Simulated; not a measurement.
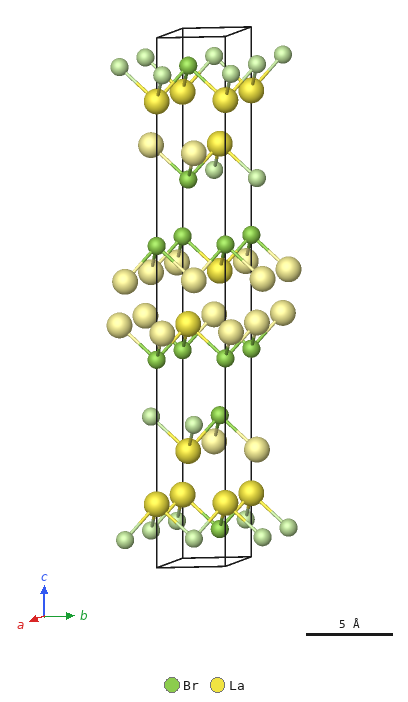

**Figure 1.** The structure (ball-and-stick view of the cell 3 times as large as that of the calculation, set on its symmetry axes, seen slightly off an axis; neighbours outside the cell are drawn fainter). An atom can appear more than once, as a periodic image. Near neighbours in the periodic cell (some may lie outside the picture): Br has 3 La at 3.03 Å; La has 3 Br at 3.03 Å.

**Single-point calculation, with input and output: LaBr**

- system: LaBr (R-3m, 4 atoms in the cell)
- method: DFT PBE, spin-orbit coupling, plane waves, PAW

The structure derives from a Materials Project entry. It belongs to a series of runs on one base structure; here: volume × 0.96, atoms carried along. Figures and captions count atoms from 1; the log counts them from 0 in places.

## Input file
```yaml
crystal:
  lattice:
    - [2.0381218109, 1.1767101762, 10.4908308862]
    - [-2.0381218109, 1.1767101762, 10.4908308862]
    - [0.0, -2.3534203523, 10.4908308862]
  atoms:
    - { symbol: Br, position: [0.607426, 0.607426, 0.607426] }
    - { symbol: Br, position: [0.392574, 0.392574, 0.392574] }
    - { symbol: La, position: [0.880107, 0.880107, 0.880107] }
    - { symbol: La, position: [0.119893, 0.119893, 0.119893] }
basis:
  ecutwfc: 420
  ecutrho_ratio: 4
kpoints:
  mp_grid: { grid: [6, 6, 6] }
hamiltonian:
  xc: pbe
scf:
  occupations: { method: gaussian, width: 0.05 }
output:
  forces: true
  stress: true
  eigenvalues: true
  populations: true
  hubbard: { sites: [{ species: La, l: f }] }
  topological_invariants: true
magnetization:
  noncollinear: true
  spin_orbit: true
```

Machine: 8 threads of Arm Neoverse V1, 24 GiB of memory available, shared host.

Command:
```bash
dft run input.yaml --threads 8 --pin off --max-ram 15360MiB --backend cpu --events-out ev --progress --plain --runs-dir out
```

## Log
```
basis.fft_grid_basis auto: the FFT boxes are laid along the combinations [[1, 0, -1], [0, 1, -1], [0, 0, 1]] of the cell's own vectors, 4.076, 4.076 and 10.752 Å long. The dense box has 30×30×72 points. Along the cell's own vectors, as sized, it would have 72×72×72, 5.76 times as many. Of the 12 symmetry operations that the crystal satisfies within crystal.symmetry.tolerance (time reversal apart; of a slab, those that keep its plane) the dense box along the cell's own vectors carries 12, and the one as laid loses 8 of those. basis.fft_grid_basis: typed keeps the cell's own vectors: state it where this run's energies or levels are differenced outside the engine with another run's, or held beside a run that keeps those vectors.
La: projections on atomic orbitals take those of the free atom [Kr 4d10] 4f0 5s2 5p6 5d1 6s2, of charge +0.00 (hamiltonian.pseudopotentials.projection_atoms); the dataset's partial waves leave at most 8.5e-6 of an orbital's norm unspanned inside its sphere
band count auto-derived: 54 (N_el = 36.0; filled up to band 36; 44 without output.topological_invariants, output.pair_interaction, output.eigenstates.de_dk, output.active_space.bands or, under a hybrid functional, output.transmission)
Engine: dft, aarch64-unknown-linux-gnu
Pseudopotentials: kind: paw_fr
Pseudopotential: Br, paw_fr, valence charge 7, recommended cutoff 420 eV (normal), Br.paw#standard-fr
Pseudopotential: La, paw_fr, valence charge 11, recommended cutoff 420 eV (normal), La.paw#standard-fr
Functional definition: PBE
  parameter kappa = 0.804
  parameter beta = 0.06672455060314922
  exchange = pbe_x(kappa = kappa, mu = beta*pi^2/3)
  correlation = pbe_c(beta = beta)
non-collinear run that drives no moment, with spin-orbit: no starting moment large enough to seed its density (crystal.atoms[].spin), no starting occupations that ask for one, no magnetisation constraint and no magnetic field, so the semilocal B_xc is pinned to zero
Crystal: 4 atoms, lattice volume = 150.960 Å³
Basis set: ecut = 420 eV, 2981 PW (Γ), FFT grids on a1−a3, a2−a3, a3, exchange–correlation on 60×60×144 points (8 copies of the dense FFT grid, shifted against one another)
Bands: 54, of which v1, the nominal top of the filled ones, is band 36 counted from 1 (35 counted from 0)
Symmetry: 12 space group operations + 12 with time reversal
Magnetic group: BNS 166.98 (UNI 1328), of the structure as read, at distance tolerance 5.3e-5 Å
k-points: 32 of 216
Projection manifold: j_resolved (fully-relativistic pseudo-atomic orbitals)
Non-local potential: Br, projectors of the file, l = 0: 2, l = 1: 4, l = 2: 4
Non-local potential: La, projectors of the file, l = 0: 3, l = 1: 4, l = 2: 4, l = 3: 6
PAW form: soft (Blöchl's): semilocal exchange-correlation on the pseudo side does not see the compensation charge
PAW one-centre angular grid: Br, 110 points (default); XC on 64 Gauss nodes
PAW one-centre angular grid: La, 590 points (default); XC on 64 Gauss nodes
Initial density: superposition of atomic densities (chi_scale 0.1, normalization cell, long waves 75 % of neutral atoms (reshape's long-wave potential 1.75 eV rms, cloud 3.27 Å wide))
Initial wavefunctions: pseudopotential atomic-orbital guess
Functional: x = pbe(κ = 0.804, μ = 0.2195149727645171), c = pbe(β = 0.06672455060314922)
SCF iter   1: F=—  HF=-18103.316576 eV  |F-HF|=—  |Δ(HF+E_count)|=         —  Δρ=2.02e-1  dr2=4.36e2  dr2_m=0.00e0 (ungated)  ethr=3.10e-3  |M|=0.00e0 ∫|m|=0.00e0 μB  |m|>n=0.0e0 m-floor=0.0e0 τ_xc=0.0e0  β_m=0.30  ⟨swp⟩=7.5  Hψ=5338  notcnv=0
preconditioner: auto → Kerker (q_TF=auto, 2.148 Å⁻¹)  [metal: Δε(μ)=0.001 eV  Ē_g=3.292 eV  σ=0.050 eV  W_gap=0.01  n_scr=30 (ndim 8)  ℏωp=13.5 eV  f_vac=0.074  D(μ)=28.77/eV (n_scr^D=528)]
spin=Noncollinear: Kerker preconditioning applied to the charge; magnetization (m_x, m_y, m_z) channels mix plain (no charge-response kernel on spin).
SCF iter   2: F=—  HF=-18087.859855 eV  |F-HF|=—  |Δ(HF+E_count)|=    1.55e1  Δρ=5.00e-2  dr2=2.64e1  dr2_m=0.00e0 (ungated)  ethr=3.10e-3  |M|=0.00e0 ∫|m|=0.00e0 μB  |m|>n=0.0e0 m-floor=0.0e0 τ_xc=0.0e0  β_m=0.30  ⟨swp⟩=10.8  Hψ=4808  notcnv=0  defer=172
SCF iter   3: F=—  HF=-18086.216323 eV  |F-HF|=—  |Δ(HF+E_count)|=    1.64e0  Δρ=3.56e-2  dr2=1.68e1  dr2_m=0.00e0 (ungated)  ethr=3.10e-3  |M|=0.00e0 ∫|m|=0.00e0 μB  |m|>n=0.0e0 m-floor=0.0e0 τ_xc=0.0e0  β_m=0.51  ⟨swp⟩=4.2  Hψ=1758  notcnv=0  defer=376
SCF iter   4: F=—  HF=-18083.679037 eV  |F-HF|=—  |Δ(HF+E_count)|=    2.54e0  Δρ=1.60e-2  dr2=5.15e0  dr2_m=0.00e0 (ungated)  ethr=3.10e-3  |M|=0.00e0 ∫|m|=0.00e0 μB  |m|>n=0.0e0 m-floor=0.0e0 τ_xc=0.0e0  β_m=0.70  ⟨swp⟩=9.8  Hψ=2909  notcnv=0  defer=388
SCF iter   5: F=—  HF=-18082.893805 eV  |F-HF|=—  |Δ(HF+E_count)|=   7.85e-1  Δρ=1.78e-2  dr2=1.32e0  dr2_m=0.00e0 (ungated)  ethr=3.10e-3  |M|=0.00e0 ∫|m|=0.00e0 μB  |m|>n=0.0e0 m-floor=0.0e0 τ_xc=0.0e0  β_m=0.85  ⟨swp⟩=8.0  Hψ=1934  notcnv=0  defer=428
SCF iter   6: F=—  HF=-18082.735292 eV  |F-HF|=—  |Δ(HF+E_count)|=   1.59e-1  Δρ=5.23e-3  dr2=3.03e-1  dr2_m=0.00e0 (ungated)  ethr=3.10e-3  |M|=0.00e0 ∫|m|=0.00e0 μB  |m|>n=0.0e0 m-floor=0.0e0 τ_xc=0.0e0  β_m=0.93  ⟨swp⟩=8.4  Hψ=1919  notcnv=0  defer=386
SCF iter   7: F=—  HF=-18082.724139 eV  |F-HF|=—  |Δ(HF+E_count)|=   1.12e-2  Δρ=2.96e-3  dr2=1.95e-2  dr2_m=0.00e0 (ungated)  ethr=8.41e-4  |M|=0.00e0 ∫|m|=0.00e0 μB  |m|>n=0.0e0 m-floor=0.0e0 τ_xc=0.0e0  β_m=0.92  ⟨swp⟩=5.6  Hψ=1543  notcnv=0  defer=404
SCF iter   8: F=—  HF=-18082.724801 eV  |F-HF|=—  |Δ(HF+E_count)|=   6.62e-4  Δρ=9.72e-4  dr2=4.44e-3  dr2_m=0.00e0 (ungated)  ethr=5.42e-5  |M|=0.00e0 ∫|m|=0.00e0 μB  |m|>n=0.0e0 m-floor=0.0e0 τ_xc=0.0e0  β_m=0.96  ⟨swp⟩=6.7  Hψ=1473  notcnv=0  defer=412
SCF iter   9: F=—  HF=-18082.725096 eV  |F-HF|=—  |Δ(HF+E_count)|=   2.96e-4  Δρ=2.33e-4  dr2=3.52e-4  dr2_m=0.00e0 (ungated)  ethr=1.23e-5  |M|=0.00e0 ∫|m|=0.00e0 μB  |m|>n=0.0e0 m-floor=0.0e0 τ_xc=0.0e0  β_m=0.98  ⟨swp⟩=4.8  Hψ=1538  notcnv=0  defer=384
SCF iter  10: F=—  HF=-18082.725144 eV  |F-HF|=—  |Δ(HF+E_count)|=   4.76e-5  Δρ=4.95e-5  dr2=1.01e-5  dr2_m=0.00e0 (ungated)  ethr=9.78e-7  |M|=0.00e0 ∫|m|=0.00e0 μB  |m|>n=0.0e0 m-floor=0.0e0 τ_xc=0.0e0  β_m=0.99  ⟨swp⟩=2.1  Hψ=1060  notcnv=0  defer=370
SCF iter  11: F=—  HF=-18082.725222 eV  |F-HF|=—  |Δ(HF+E_count)|=   7.79e-5  Δρ=1.44e-5  dr2=5.57e-7  dr2_m=0.00e0 (ungated)  ethr=2.80e-8  |M|=0.00e0 ∫|m|=0.00e0 μB  |m|>n=0.0e0 m-floor=0.0e0 τ_xc=0.0e0  β_m=1.00  ⟨swp⟩=2.9  Hψ=1401  notcnv=0  defer=374
SCF iter  12: F=-18082.725223 eV  HF=-18082.725223 eV  |F-HF|=1.39e-8  |Δ(HF+E_count)|=   7.47e-7  Δρ=4.33e-6  dr2=6.75e-8  dr2_m=0.00e0 (ungated)  ethr=2.78e-10  |M|=0.00e0 ∫|m|=0.00e0 μB  |m|>n=0.0e0 m-floor=0.0e0 τ_xc=0.0e0  ⟨swp⟩=26.2  Hψ=8783  notcnv=0
Converged-ψ floor refinement (derivative, response, wavefunction or occupation consumer): ⟨swp⟩=13.4  Hψ=11607  notcnv=0
SCF 1 converged in 12 iterations: F = -18082.725223 eV  dr2 = 6.75e-8
  greatest PAW one-centre occupation: 0.972 electrons in one spin orbital (limit 2), on the La atom at site 3 (counted from 0), in its partial waves of l = 0
```

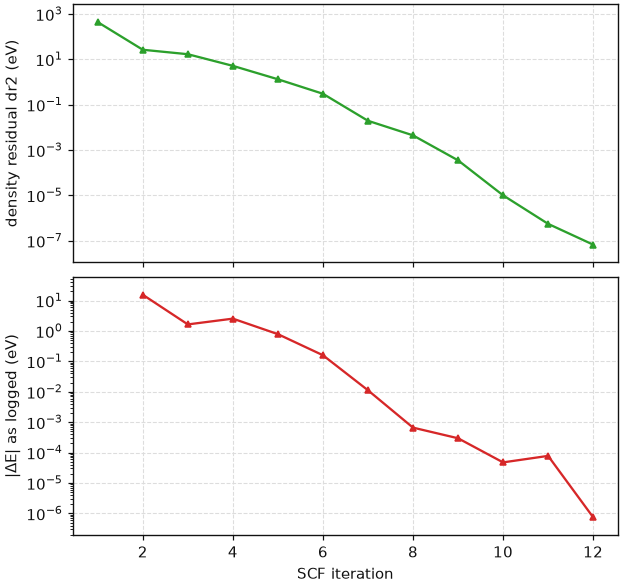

**Figure 2.** Convergence of the self-consistent field: density residual dr2 and size of the energy change against the SCF iteration. The residual falls at every step.

```
NSCF: frozen V_eff on 28 k-points
SCF converged after 12 iterations
Magnetization: |M| = 0.0000 μB,  M = (+0.0000, +0.0000, +0.0000) μB
Absolute magnetization: 0.0000 μB (∫|m|)
  site 0: m = (+0.0000, +0.0000, +0.0000) μB, |m| = 0.0000 μB  (R = 1.25 Å)
  site 1: m = (+0.0000, +0.0000, +0.0000) μB, |m| = 0.0000 μB  (R = 1.25 Å)
  site 2: m = (+0.0000, +0.0000, +0.0000) μB, |m| = 0.0000 μB  (R = 1.25 Å)
  site 3: m = (+0.0000, +0.0000, +0.0000) μB, |m| = 0.0000 μB  (R = 1.25 Å)
Free energy (F): -18082.725223 eV
Harris-Foulkes:  -18082.725223 eV  (|F-HF|=1.39e-8)
Internal energy: -18082.713658 eV  (E = F + TS)
E sigma→0 (E₀):  -18082.719440 eV
Entropy (-TS):   -0.011564 eV (-2.891 meV/atom)
Fermi energy:    7.154444 eV
--- Per-component energies (eV) ---
  E_band       = -197.332633
  E_kinetic    = 650.507437
  E_local      = -1607.436556  (includes V_loc(G=0)·N_el)
  E_nonlocal   = 331.591130
  E_hartree    = 539.972746
  E_xc         = -806.421535
  E_vxc        = -500.554999  (∫ρ·V_xc dr)
  E_paw        = -15337.295147  (= ΣΔE_a)
  E_vpaw       = -151.388738  (= ΣTr[D̂ρ^β])
  E_aug_tail   = -0.000001  (compensation charges beyond the density's cutoff)
  E_ewald      = -1853.631731
  E_smearing   = -0.011564  (= −TS)
  E_closure    = 0.000000  (closes the sum)
  Σ components = -18082.725223   (vs F -18082.725223, Δ=0.00e0)
--- Forces (eV/Å), atoms counted from 1 ---
  atom   1  Br     0.00000000     0.00000000     0.23820012
  atom   2  Br     0.00000000    -0.00000000    -0.23820012
  atom   3  La     0.00000000    -0.00000000    -0.26133486
  atom   4  La     0.00000000     0.00000000     0.26133486
  max |Σ_I F_I| component: 1.11e-16 eV/Å
--- Stress (GPa, compression-positive) ---
        1.047604       0.000000       0.000000
        0.000000       1.047604       0.000000
        0.000000       0.000000       1.049125
  P = ⅓ Tr σ = 1.0481 GPa (10.481 kbar)
--- Band table (eV; the first three rows and the last of 32) ---
  k-point 0: bands = ["-26.0365", "-26.0365", "-25.9507", "-25.9507", "-11.5177", "-11.5177", "-11.2820", "-11.2820", "-9.7027", "-9.7027", "-9.5497", "-9.5497", "-8.7685", "-8.7685", "-8.6541", "-8.6541", "-8.3447", "-8.3447", "-8.0004", "-8.0004", "2.0496", "2.0496", "2.5958", "2.5958", "3.1524", "3.1524", "3.2560", "3.2560", "3.4385", "3.4385", "3.5084", "3.5084", "5.9470", "5.9470", "6.6041", "6.6041", "8.1765", "8.1765", "8.2628", "8.2628", "8.2723", "8.2723", "8.3587", "8.3587", "8.3659", "8.3659", "8.4517", "8.4517", "8.4867", "8.4867", "8.6506", "8.6506", "8.6613", "8.6613"]
  k-point 1: bands = ["-26.0188", "-26.0188", "-25.9429", "-25.9429", "-11.5343", "-11.5343", "-11.3092", "-11.3092", "-9.8257", "-9.8257", "-9.4072", "-9.4072", "-8.8911", "-8.8911", "-8.7901", "-8.7901", "-8.2978", "-8.2978", "-8.0156", "-8.0156", "2.2080", "2.2080", "2.6364", "2.6364", "2.8920", "2.8920", "3.0348", "3.0348", "3.3055", "3.3055", "3.3618", "3.3618", "6.3030", "6.3030", "6.6602", "6.6602", "7.5077", "7.5077", "8.2544", "8.2544", "8.2920", "8.2920", "8.3696", "8.3696", "8.4171", "8.4171", "8.4421", "8.4421", "8.5481", "8.5481", "8.6019", "8.6019", "8.6875", "8.6875"]
  k-point 2: bands = ["-25.9800", "-25.9800", "-25.9302", "-25.9302", "-11.5659", "-11.5659", "-11.4124", "-11.4124", "-9.8324", "-9.8324", "-9.3957", "-9.3957", "-9.0846", "-9.0846", "-8.8208", "-8.8208", "-8.3536", "-8.3536", "-8.0913", "-8.0913", "2.1435", "2.1435", "2.3041", "2.3041", "2.7022", "2.7022", "2.8803", "2.8803", "3.1872", "3.1872", "3.2392", "3.2392", "6.4045", "6.4045", "6.9059", "6.9059", "7.2139", "7.2139", "7.9372", "7.9372", "8.3538", "8.3538", "8.4142", "8.4142", "8.4518", "8.4518", "8.4814", "8.4814", "8.5378", "8.5378", "8.5541", "8.5541", "8.7712", "8.7712"]
  k-point 31: bands = ["-26.0365", "-26.0365", "-25.9507", "-25.9507", "-11.5162", "-11.5162", "-11.2836", "-11.2836", "-9.6843", "-9.6843", "-9.5752", "-9.5752", "-8.7685", "-8.7685", "-8.6541", "-8.6541", "-8.3101", "-8.3101", "-8.0283", "-8.0283", "2.1661", "2.1661", "2.4556", "2.4556", "3.1934", "3.1934", "3.2002", "3.2002", "3.4692", "3.4692", "3.4767", "3.4767", "6.1754", "6.1754", "6.4355", "6.4355", "8.1776", "8.1776", "8.2730", "8.2730", "8.2736", "8.2736", "8.3606", "8.3606", "8.3715", "8.3715", "8.4865", "8.4865", "8.5121", "8.5121", "8.6231", "8.6231", "8.6640", "8.6640"]
--- Löwdin populations: 4 sites ---
  site symbol       q [e]
     0     Br      7.0868
     1     Br      7.0868
     2     La     10.8453
     3     La     10.8453
  spilling = 0.003773 (of n_electrons = 36.000000)
--- Occupation matrices: 2 shells (Löwdin-built; ε = 2.00e-2, provisional) ---
  La2 f_4F: site group C3v (3m)
  La2 f_4F spinor Tr n = 0.1665  λ = 0.004 0.004 0.007 0.007 0.007 0.007 0.008 0.008 0.013 0.013 0.014 0.014 0.031 0.031  [14× z3 0.14 E1/2(0.71)]
  La3 f_4F: site group C3v (3m)
  La3 f_4F spinor Tr n = 0.1665  λ = 0.004 0.004 0.007 0.007 0.007 0.007 0.008 0.008 0.013 0.013 0.014 0.014 0.031 0.031  [14× z3 0.14 E1/2(0.71)]
  Tr n, λ and their labels are of the run-group-symmetrised matrices; stabiliser: 24 of 24 elements of G0×{1,Θ} (closed), max defect 1.3e-16 at τ = 4.2e-3
--- Topological invariants of the lowest 36 bands, as many as the electrons (of this functional, at the state reached) ---
  no Z2 indices: the filled and the empty bands are not found separated everywhere
  by the parities at the time-reversal-invariant momenta: Z2 = 0;(000), z4 = 0, if the filled and the empty bands are apart between them
  bands 36 and 37 are not found separated in these cells of the mesh, within one of each symmetry-equivalent set of those that the search began with, neighbours on one line: 1
    smallest gap kept 0.0029 eV, known to 1.2e-3 eV, at k = (0.0000, 0.0000, 0.5000) in reciprocal vectors, cells: 1
  unless the bands touch there, this mesh does not resolve the cell: use a denser kpoints.mp_grid
  smallest direct gap kept (no minimum is searched for): 0.0029 eV, known to 1.2e-3 eV, at k = (0.0000, 0.0000, -0.5000) in reciprocal vectors
  plane       ν
  k1 = 0      0
  k1 = 1/2    0
  k2 = 0      0
  k2 = 1/2    0
  k3 = 0      0
  k3 = 1/2    0
```

## File populations.tsv
```
# site	symbol	l	j	q
# orbitals = lowdin
# n_electrons = 36.000000
# spilling = 0.003773
# projection_atom_La: [Kr 4d10] 4f0 5s2 5p6 5d1 6s2
0	Br	0_4S	0.5	1.820488
0	Br	1_4P	0.5	1.775347
0	Br	1_4P	1.5	3.490976
1	Br	0_4S	0.5	1.820488
1	Br	1_4P	0.5	1.775347
1	Br	1_4P	1.5	3.490976
2	La	0_5S	0.5	1.953021
2	La	0_6S	0.5	0.608773
2	La	1_5P	0.5	1.989104
2	La	1_5P	1.5	3.968344
2	La	2_5D	1.5	0.859492
2	La	2_5D	2.5	1.300027
2	La	3_4F	2.5	0.076613
2	La	3_4F	3.5	0.089907
3	La	0_5S	0.5	1.953021
3	La	0_6S	0.5	0.608773
3	La	1_5P	0.5	1.989104
3	La	1_5P	1.5	3.968344
3	La	2_5D	1.5	0.859492
3	La	2_5D	2.5	1.300027
3	La	3_4F	2.5	0.076613
3	La	3_4F	3.5	0.089907
```

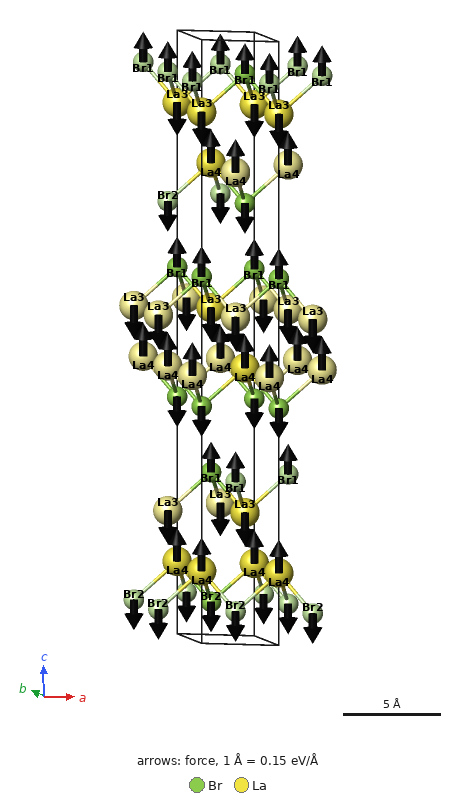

**Figure 3.** Forces on the atoms as black arrows (ball-and-stick view of the cell 3 times as large as that of the calculation, set on its symmetry axes, seen slightly off an axis; neighbours outside the cell are drawn fainter; atoms are numbered from 1 in the order of the input). The largest act on La3, La4 (0.26 eV/Å); Br1, Br2 (0.24 eV/Å). The geometry is not a stationary point of this energy.

## Key numbers

```csv
quantity,value
outcome,converged
space group (tolerance 0.01 Å),R-3m (166)
electrons treated,36
free energy,−18082.7252 eV
Fermi energy,7.154 eV
gap on the k-point mesh,none (metallic)
net moment of the cell,0.00 μB
integrated absolute moment,0.00 μB
pressure,1.05 GPa
largest force (length of the vector),0.261 eV/Å
wall time,13 min (CPU time 89 min)
peak memory,4.2 GiB
```
